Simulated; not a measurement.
# Silver: reflectivity from infrared to ultraviolet

Silver (Ag), cubic, space group Fm3̄m (No. 225), a = 4.085 Å. The program computed the response with PBE and spin–orbit coupling, from independent transitions between the bands, on a mesh of 14 × 14 × 14 k-points. The carriers enter as a Drude term with a damping of 0.03 eV, which is set by hand.

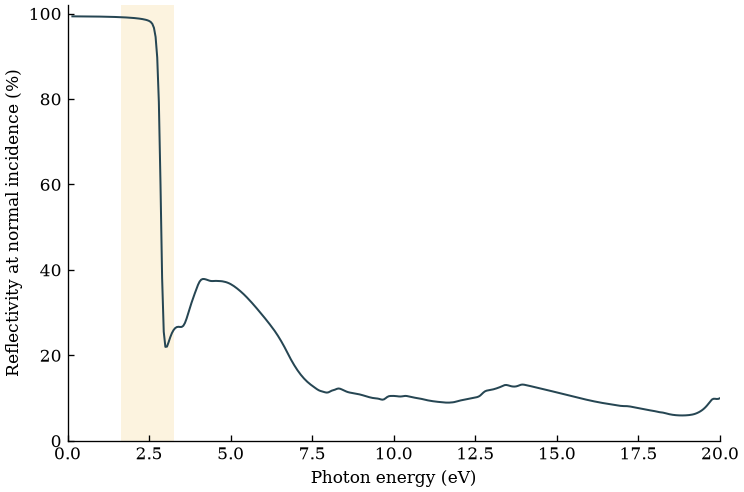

At 0.5 eV the metal reflects 99 % of the light. Within the visible range (shaded) the value runs between 22 and 99 %. Reflectivity falls under one half at 2.9 eV. The carriers alone would have a plasma energy of 9.1 eV; transitions between bands shape the curve as well. The steepest fall, near 2.9 eV, comes with transitions from the filled d bands. PBE puts these too close to the Fermi level, so a measured curve falls at a higher energy.

Local fields are left out.

The run (SCF and optical response, PBE, spin-orbit, Ag, 1 atom, k-mesh 12×12×12, cutoff 420 eV, dense mesh 14×14×14) took 38 s on 4 threads of Intel Xeon Platinum 8488C (Sapphire Rapids), shared host.
